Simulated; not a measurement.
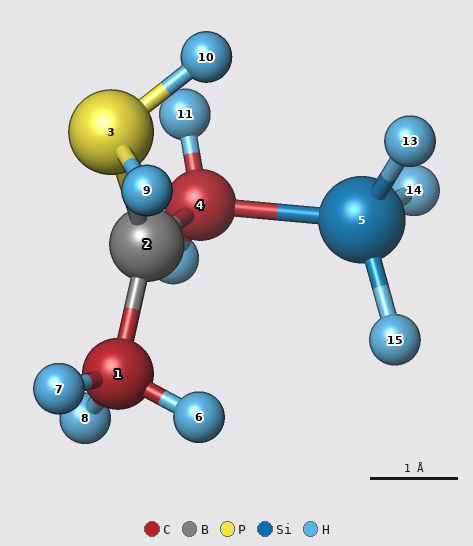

Figure 1. The input geometry (ball-and-stick view, seen at a tilt; atoms are numbered from 1 in the order of the input). Bond lengths as drawn: B–C 1.55 to 1.57 Å, B–P 1.90 Å, C–H 1.09 to 1.10 Å, C–Si 1.89 Å, H–P 1.41 to 1.42 Å and H–Si 1.49 Å.

Molecular dynamics of C$_{2}$H$_{10}$BPSi (part 1 of 2)

- system: C$_{2}$H$_{10}$BPSi
- method: RKS r2SCAN/def2-SVP

The geometry comes from this level: PBE0-D4/def2-TZVP. Figures and captions count atoms from 1; the log counts them from 0 in places.

The program's output:
```
Functional definition: r2SCAN
  name "r2SCAN"
  cite "Furness, Kaplan, Ning, Perdew & Sun, J. Phys. Chem. Lett. 11, 8208 (2020) doi:10.1021/acs.jpclett.0c02405"
  cite "Furness, Kaplan, Ning, Perdew & Sun, J. Phys. Chem. Lett. 11, 9248 (2020) doi:10.1021/acs.jpclett.0c03077"
  parent r2scan
  parameter k0 = 0.174
  parameter k1 = 0.065
  parameter a1 = 4.9479
  exchange = r2scan_x(k0 = k0, k1 = k1, a1 = a1)
  correlation = r2scan_c
1453 factors; their error is unknown
mean field evaluation 1: about -20058.8252 eV, gradient 6.4e1 eV
mean field evaluation 2: about -20045.6803 eV, gradient 9.0e1 eV
mean field evaluation 4: about -20069.2552 eV, gradient 6.0e0 eV
mean field evaluation 8: about -20069.3764 eV, gradient 7.3e-2 eV
mean field evaluation 16: about -20069.3138 eV, gradient 7.5e-5 eV
mean field -20069.31382520 eV, -737.5336796067 hartree, gradient 1.9e-5 eV, S^2 0.000000; 0 other end points of the search recorded, 0 dependent functions left out
the calculation of the forces begins
reference -20069.31383682 eV, -737.5336800338 hartree; 28, 28 occupied and 100, 100 virtual orbitals, 1453 factors
md step     0: t =     0.00 fs  T =  1500.0 K  F+E_penalty+E_count = -20069.31382520 eV  E_kin = 2.520570 eV  conserved = -20066.79325522 eV  (28 SCF iters)
these checks for a lower state are left out or cut short: starts, cluster_reference, orbital_swaps, neighbouring_geometries, increment
1453 factors; their error is unknown
mean field -20068.63370684 eV, -737.5086857178 hartree, gradient 1.4e-5 eV, S^2 0.000000; 0 other end points of the search recorded, 0 dependent functions left out
[... from here on the field's lines of each further geometry are left out, up to the last ...]
md step     1: t =     2.00 fs  T =  1184.8 K  F+E_penalty+E_count = -20068.63370684 eV  E_kin = 1.990966 eV  conserved = -20066.64274093 eV  (29 SCF iters)
md step     2: t =     4.00 fs  T =   869.8 K  F+E_penalty+E_count = -20068.13567678 eV  E_kin = 1.461552 eV  conserved = -20066.67412431 eV  (29 SCF iters)
md step     3: t =     6.00 fs  T =   721.4 K  F+E_penalty+E_count = -20067.86413935 eV  E_kin = 1.212238 eV  conserved = -20066.65190177 eV  (30 SCF iters)
md step     4: t =     8.00 fs  T =   773.8 K  F+E_penalty+E_count = -20067.96867427 eV  E_kin = 1.300216 eV  conserved = -20066.66845848 eV  (29 SCF iters)
md step     5: t =    10.00 fs  T =   861.2 K  F+E_penalty+E_count = -20068.18172070 eV  E_kin = 1.447101 eV  conserved = -20066.73461988 eV  (29 SCF iters)
md step     6: t =    12.00 fs  T =   733.0 K  F+E_penalty+E_count = -20067.84844140 eV  E_kin = 1.231700 eV  conserved = -20066.61674147 eV  (30 SCF iters)
md step     7: t =    14.00 fs  T =   866.3 K  F+E_penalty+E_count = -20068.19716595 eV  E_kin = 1.455684 eV  conserved = -20066.74148193 eV  (28 SCF iters)
md step     8: t =    16.00 fs  T =   819.9 K  F+E_penalty+E_count = -20068.08287000 eV  E_kin = 1.377774 eV  conserved = -20066.70509636 eV  (29 SCF iters)
md step     9: t =    18.00 fs  T =   609.3 K  F+E_penalty+E_count = -20067.65903892 eV  E_kin = 1.023807 eV  conserved = -20066.63523169 eV  (28 SCF iters)
md step    10: t =    20.00 fs  T =   701.4 K  F+E_penalty+E_count = -20067.87140528 eV  E_kin = 1.178569 eV  conserved = -20066.69283648 eV  (29 SCF iters)
md step    11: t =    22.00 fs  T =   810.8 K  F+E_penalty+E_count = -20068.03660114 eV  E_kin = 1.362375 eV  conserved = -20066.67422643 eV  (29 SCF iters)
md step    12: t =    24.00 fs  T =   920.5 K  F+E_penalty+E_count = -20068.26608306 eV  E_kin = 1.546869 eV  conserved = -20066.71921394 eV  (29 SCF iters)
md step    13: t =    26.00 fs  T =   867.7 K  F+E_penalty+E_count = -20068.17890855 eV  E_kin = 1.457996 eV  conserved = -20066.72091243 eV  (29 SCF iters)
md step    14: t =    28.00 fs  T =   709.6 K  F+E_penalty+E_count = -20067.82532068 eV  E_kin = 1.192352 eV  conserved = -20066.63296906 eV  (28 SCF iters)
md step    15: t =    30.00 fs  T =   835.9 K  F+E_penalty+E_count = -20068.13329495 eV  E_kin = 1.404603 eV  conserved = -20066.72869161 eV  (28 SCF iters)
md step    16: t =    32.00 fs  T =   792.8 K  F+E_penalty+E_count = -20068.01524923 eV  E_kin = 1.332156 eV  conserved = -20066.68309346 eV  (29 SCF iters)
md step    17: t =    34.00 fs  T =   766.5 K  F+E_penalty+E_count = -20067.98561812 eV  E_kin = 1.288082 eV  conserved = -20066.69753652 eV  (29 SCF iters)
md step    18: t =    36.00 fs  T =   781.9 K  F+E_penalty+E_count = -20068.01758975 eV  E_kin = 1.313908 eV  conserved = -20066.70368127 eV  (29 SCF iters)
md step    19: t =    38.00 fs  T =   737.7 K  F+E_penalty+E_count = -20067.91096494 eV  E_kin = 1.239671 eV  conserved = -20066.67129390 eV  (29 SCF iters)
the calculation of the forces begins
reference -20068.02219648 eV, -737.4862131265 hartree; 28, 28 occupied and 100, 100 virtual orbitals, 1453 factors
1453 factors; their error is unknown
mean field evaluation 192: about -20068.0222 eV, gradient 4.1e-2 eV
mean field -20068.02218482 eV, -737.4862126981 hartree, gradient 1.1e-5 eV, S^2 0.000000; 1 other end points of the search recorded, 0 dependent functions left out
the calculation of the forces begins
reference -20068.02219648 eV, -737.4862131265 hartree; 28, 28 occupied and 100, 100 virtual orbitals, 1453 factors
md step    20: t =    40.00 fs  T =   770.3 K  F+E_penalty+E_count = -20068.02218482 eV  E_kin = 1.294357 eV  conserved = -20066.72782819 eV  (31 SCF iters)
```

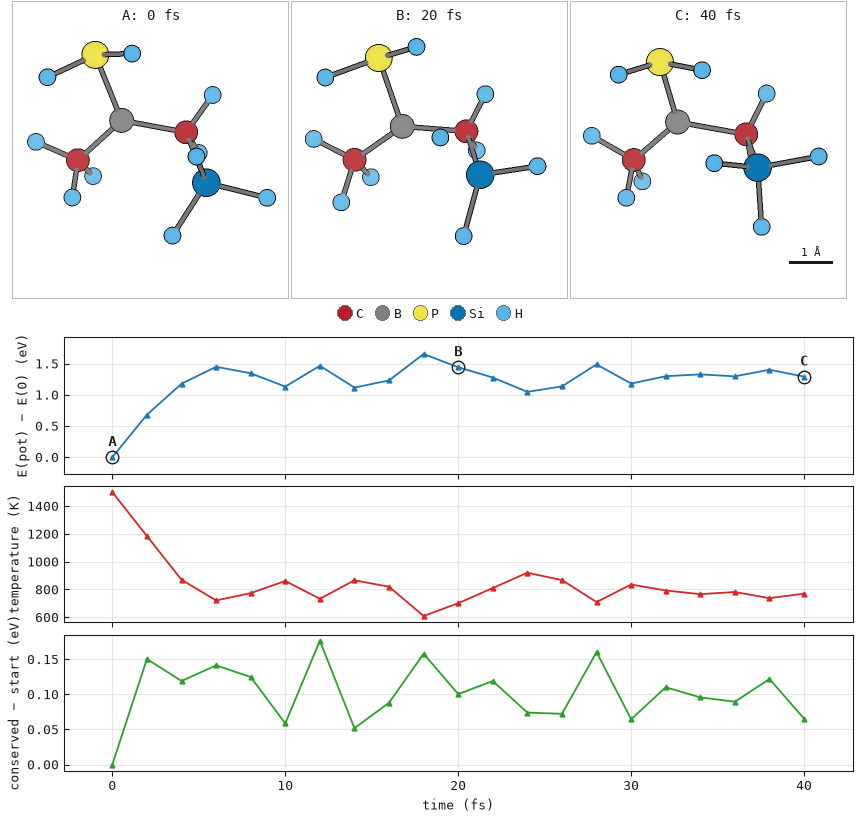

Figure 2. Frames of the molecular dynamics (ball-and-stick, seen at a tilt) above the curves, on which the letters mark them. The trajectory kept here has 21 frames over 40 fs. The temperature starts at 1500 K, ranges from 609 to 1500 K and averages 790 K over the second half. The potential energy ends 1.292 eV above its first value. The conserved quantity stays within 0.18 eV. After an unweighted best fit of the last frame on the first, the root-mean-square displacement is 0.57 Å, and H14 has moved furthest (1.22 Å).

```
Total energy: -20068.02219648 eV, -737.4862131265 hartree
Atom 0 at    -1.810902     0.484374    -0.916854 Å, force    -0.794044     0.794179    -1.253210 eV/Å
Atom 1 at    -0.617541    -0.420027    -0.497274 Å, force    -0.321756     0.471746     2.343114 eV/Å
Atom 2 at     0.583775    -1.222432    -1.670016 Å, force     0.189602    -1.258076    -0.699874 eV/Å
Atom 3 at    -0.275469    -0.701807     1.097003 Å, force     1.492503     0.174825    -3.888244 eV/Å
Atom 4 at     1.226629     0.447484     1.259158 Å, force     0.190597     0.143516     2.899080 eV/Å
Atom 5 at    -1.435559     1.548960    -0.879867 Å, force     0.037900    -0.556328    -0.125522 eV/Å
Atom 6 at    -1.991749     0.284550    -2.030812 Å, force    -0.365131     0.481355     1.245223 eV/Å
Atom 7 at    -2.780486     0.567239    -0.314061 Å, force     1.119219    -0.620963    -0.646220 eV/Å
Atom 8 at     1.095175    -0.357328    -2.643979 Å, force    -0.422426     0.588450    -0.457618 eV/Å
Atom 9 at     1.741296    -1.066644    -0.916170 Å, force     0.583811    -0.359809     0.478414 eV/Å
Atom 10 at    -0.033626    -1.757681     1.183166 Å, force    -0.150654    -0.404638     0.692812 eV/Å
Atom 11 at    -0.952393    -0.173871     1.706954 Å, force    -1.428879    -0.211046     1.311334 eV/Å
Atom 12 at     1.887499     0.991690     0.067137 Å, force     0.075147     0.187672    -0.297584 eV/Å
Atom 13 at     2.386220    -0.025436     2.296208 Å, force    -1.170718     0.344374    -1.187764 eV/Å
Atom 14 at     0.385303     1.485750     2.026545 Å, force     0.964827     0.224744    -0.413941 eV/Å
Dipole moment:    -0.103276     0.140226    -0.096200 e Å
```

Trajectory as extended XYZ (Å, eV, eV/Å), 21 frames, from step=0 to step=20:
```
15
Properties=species:S:1:pos:R:3:forces:R:3 step=0 time_fs=0.0 energy=-20069.31383 temperature=1500.0
C    -1.6481    0.5141   -0.8638    0.0942  -0.1293   0.0029
B    -0.4681   -0.4524   -0.5029   -0.0050  -0.0076  -0.0948
P     0.4490   -1.3644   -1.9011   -0.1181  -0.1693  -0.0242
C    -0.0638   -0.7155    0.9747    0.0701   0.1020  -0.0576
Si    1.1483    0.6148    1.5353    0.0086   0.0113   0.0184
H    -1.2666    1.5416   -0.7817    0.0911   0.2593   0.0212
H    -2.0336    0.4057   -1.8795   -0.1111  -0.0144  -0.2865
H    -2.4815    0.4456   -0.1582   -0.2288  -0.0072   0.2031
H     0.5741   -0.3240   -2.8518    0.0120   0.1262  -0.1428
H     1.7797   -1.3387   -1.4200    0.1824  -0.0209   0.0563
H     0.4571   -1.6650    1.1351    0.1449  -0.2765   0.0516
H    -0.9131   -0.6543    1.6643   -0.2500   0.0097   0.1968
H     2.4092    0.5367    0.7518    0.1187  -0.0005  -0.0687
H     1.4723    0.4349    2.9758    0.0378  -0.0093   0.1347
H     0.5631    1.9701    1.3514   -0.0470   0.1263  -0.0104
15
Properties=species:S:1:pos:R:3:forces:R:3 step=1 time_fs=2.0 energy=-20068.63371 temperature=1184.8
C    -1.6804    0.5308   -0.8689    3.7937   0.3000   1.3770
B    -0.4473   -0.4422   -0.5099   -0.8949   0.3157   0.3461
P     0.4569   -1.3605   -1.8782    0.1792   1.0434  -1.5585
C    -0.0769   -0.7164    0.9768   -0.9513  -0.5445   1.1402
Si    1.1446    0.6104    1.5196    0.9665  -0.1335  -2.4235
H    -1.2469    1.5681   -0.8286   -0.5689  -0.4594   0.2007
H    -2.0120    0.3741   -1.8223   -1.0886  -0.3497  -3.1445
H    -2.4654    0.3690   -0.2004   -1.6308   0.1437   1.5874
H     0.6056   -0.2290   -2.8514   -0.2396  -1.0695   0.7215
H     1.8150   -1.3410   -1.4941    0.2038  -0.0821   0.3026
H     0.4215   -1.6693    1.2083    0.5722  -0.1223  -0.4543
H    -0.9341   -0.8047    1.7237    0.4390   0.7761  -0.8003
H     2.4712    0.4019    0.5869   -1.4607   0.4836   1.0503
H     1.4974    0.3964    2.8591    0.6172  -0.3239   1.9125
H     0.5871    1.9934    1.4521    0.0631   0.0222  -0.2572
15
Properties=species:S:1:pos:R:3:forces:R:3 step=2 time_fs=4.0 energy=-20068.13568 temperature=869.8
C    -1.7006    0.5486   -0.8695    2.1386  -1.1502  -0.2833
B    -0.4298   -0.4309   -0.5155   -1.4857   0.4051   0.8545
P     0.4651   -1.3553   -1.8573    0.6783   1.4410  -2.2303
C    -0.0930   -0.7190    0.9825   -1.0561  -1.3452   1.6711
Si    1.1422    0.6057    1.5005    1.1665  -0.2862  -2.5002
H    -1.2490    1.5770   -0.8678   -0.8394  -0.3489   0.3440
H    -2.0321    0.3292   -1.8855   -0.1846   0.1806  -0.3851
H    -2.5117    0.2979   -0.1818   -0.1761   0.7110   0.3575
H     0.6279   -0.1749   -2.8233   -0.3704  -1.4656   0.8608
H     1.8581   -1.3463   -1.5566   -0.1124  -0.1303   0.4248
H     0.4079   -1.6783    1.2642    0.6890   0.3244  -0.9009
H    -0.9382   -0.9254    1.7524    0.4824   1.4004  -1.1613
H     2.4773    0.2856    0.4622   -1.8550   0.8776   1.4854
H     1.5462    0.3456    2.8157    0.7515  -0.3982   1.9093
H     0.6134    2.0176    1.5430    0.1734  -0.2156  -0.4463
15
Properties=species:S:1:pos:R:3:forces:R:3 step=3 time_fs=6.0 energy=-20067.86414 temperature=721.4
C    -1.7139    0.5626   -0.8710    0.2449  -3.1035  -1.2851
B    -0.4176   -0.4181   -0.5182   -1.8307   0.3487   1.3615
P     0.4741   -1.3483   -1.8392    1.0481   1.1705  -2.2527
C    -0.1126   -0.7260    0.9936   -0.3635  -1.3857   1.1036
Si    1.1414    0.6007    1.4780    1.5208  -0.7666  -0.5868
H    -1.2833    1.5725   -0.8939   -0.6600   0.4056   0.3768
H    -2.0593    0.2912   -1.9634    0.4629   0.7140   1.8126
H    -2.5647    0.2540   -0.1496    1.1832   1.2458  -0.8664
H     0.6360   -0.1770   -2.7623   -0.3716  -1.1744   0.4448
H     1.8968   -1.3567   -1.6028   -0.4580  -0.1561   0.5187
H     0.4206   -1.6748    1.2856    0.6912   0.5016  -1.0828
H    -0.9238   -0.9926    1.7367   -0.2125   1.5193  -0.6635
H     2.4123    0.2029    0.3943   -1.7016   1.1310   1.5337
H     1.6237    0.2795    2.8454    0.2151  -0.0346   0.1637
H     0.6465    2.0335    1.6169    0.2317  -0.4156  -0.5781
15
Properties=species:S:1:pos:R:3:forces:R:3 step=4 time_fs=8.0 energy=-20067.96867 temperature=773.8
C    -1.7264    0.5666   -0.8767    0.2126  -3.4140  -1.3002
B    -0.4119   -0.4041   -0.5160   -1.9414   0.2183   1.7562
P     0.4844   -1.3398   -1.8238    0.9609   0.1248  -1.5263
C    -0.1333   -0.7374    1.0082    0.9326  -0.5482  -0.4197
Si    1.1427    0.5946    1.4547    1.3960  -1.1877   1.1513
H    -1.3428    1.5836   -0.9055   -0.4548   0.6910   0.3444
H    -2.0687    0.2806   -1.9719    0.4648   0.7329   1.9141
H    -2.5725    0.2577   -0.1505    1.1614   1.1582  -0.9114
H     0.6299   -0.2240   -2.6842   -0.2178  -0.0627  -0.5819
H     1.9181   -1.3731   -1.6292   -0.5466  -0.1504   0.6064
H     0.4598   -1.6522    1.2656    0.5454   0.3387  -0.9234
H    -0.9176   -1.0015    1.6956   -1.4007   1.0386   0.5104
H     2.2822    0.1635    0.3852   -1.0169   1.1743   1.1224
H     1.7095    0.2121    2.8813   -0.3043   0.3238  -1.0942
H     0.6883    2.0335    1.6685    0.2087  -0.4375  -0.6481
15
Properties=species:S:1:pos:R:3:forces:R:3 step=5 time_fs=10.0 energy=-20068.18172 temperature=861.2
C    -1.7383    0.5597   -0.8866    2.1610  -1.4049  -0.4547
B    -0.4131   -0.3893   -0.5075   -1.8623   0.0717   1.8605
P     0.4959   -1.3312   -1.8104    0.4072  -1.2515  -0.3627
C    -0.1510   -0.7506    1.0215    1.1867   0.2237  -1.1435
Si    1.1459    0.5868    1.4329    0.1050  -1.0906   3.0087
H    -1.4197    1.6212   -0.9039   -0.3800  -0.1128   0.2755
H    -2.0604    0.2980   -1.9072   -0.1359   0.1768  -0.0246
H    -2.5358    0.3059   -0.1862   -0.2352   0.4366   0.2712
H     0.6155   -0.2735   -2.6285    0.0173   1.4067  -1.8191
H     1.9184   -1.3952   -1.6324   -0.3152  -0.1013   0.6607
H     0.5198   -1.6166    1.2101    0.1043   0.0736  -0.5002
H    -0.9651   -0.9707    1.6740   -1.2812   0.5872   0.7639
H     2.1132    0.1691    0.4191    0.6899   0.7155  -0.3886
H     1.7836    0.1571    2.8753   -0.5591   0.4974  -1.5113
H     0.7382    2.0167    1.6954    0.0977  -0.2280  -0.6358
15
Properties=species:S:1:pos:R:3:forces:R:3 step=6 time_fs=12.0 energy=-20067.84844 temperature=733.0
C    -1.7432    0.5483   -0.8979    4.1656   0.8392   1.5908
B    -0.4210   -0.3743   -0.4924   -1.6410  -0.0763   1.5668
P     0.5080   -1.3241   -1.7974   -0.2531  -0.8715  -0.4431
C    -0.1649   -0.7631    1.0311   -0.1295   0.6461  -0.5856
Si    1.1493    0.5776    1.4153   -1.9288  -0.4864   5.2740
H    -1.5112    1.6544   -0.8918   -0.0458  -0.8032   0.1046
H    -2.0572    0.3221   -1.8434   -1.1058  -0.6612  -3.0913
H    -2.5080    0.3707   -0.2117   -1.6742  -0.2971   1.5232
H     0.6017   -0.2690   -2.6423    0.0993   1.0821  -1.5492
H     1.9066   -1.4212   -1.6102    0.0938  -0.0023   0.6552
H     0.5839   -1.5781    1.1356   -0.5090  -0.1634   0.0229
H    -1.0615   -0.9174    1.6817    0.5980   0.3334  -0.2127
H     1.9705    0.2021    0.4380    2.9858  -0.2050  -2.9793
H     1.8364    0.1212    2.8115   -0.5664   0.4952  -1.3496
H     0.7918    1.9913    1.6980   -0.0889   0.1704  -0.5267
15
Properties=species:S:1:pos:R:3:forces:R:3 step=7 time_fs=14.0 energy=-20068.19717 temperature=866.3
C    -1.7347    0.5396   -0.9040    1.2377   0.4371   0.8200
B    -0.4347   -0.3595   -0.4716   -1.2467  -0.2780   0.9549
P     0.5197   -1.3182   -1.7850   -0.7838   0.6286  -1.4825
C    -0.1793   -0.7735    1.0389   -0.6437   1.2048  -0.4724
Si    1.1500    0.5677    1.4049   -1.2101  -0.8781   3.5537
H    -1.6045    1.6569   -0.8757    0.4829  -0.6100  -0.1083
H    -2.0964    0.3210   -1.8979   -0.2789  -0.2202  -0.6586
H    -2.5444    0.4242   -0.1787   -0.3096  -0.4223   0.1619
H     0.5917   -0.2232   -2.7155    0.1363  -0.4501  -0.1259
H     1.8984   -1.4472   -1.5630    0.3481   0.1320   0.5683
H     0.6284   -1.5459    1.0619   -1.0076  -0.3563   0.4812
H    -1.1351   -0.8513    1.6812    1.6763  -0.1138  -0.5821
H     1.9422    0.2272    0.3430    2.1308   0.1007  -2.1452
H     1.8674    0.1042    2.6960   -0.2521   0.2761  -0.6035
H     0.8420    1.9723    1.6803   -0.2797   0.5496  -0.3614
```

The run behind this (15 atoms in its input) needed 58 s on 4 threads of Arm Neoverse V2. The command was `dft run in.yaml --threads 4 --pin off --events-out ev --progress --plain --max-ram 10444MiB`. The host was shared, and the program was a development build.
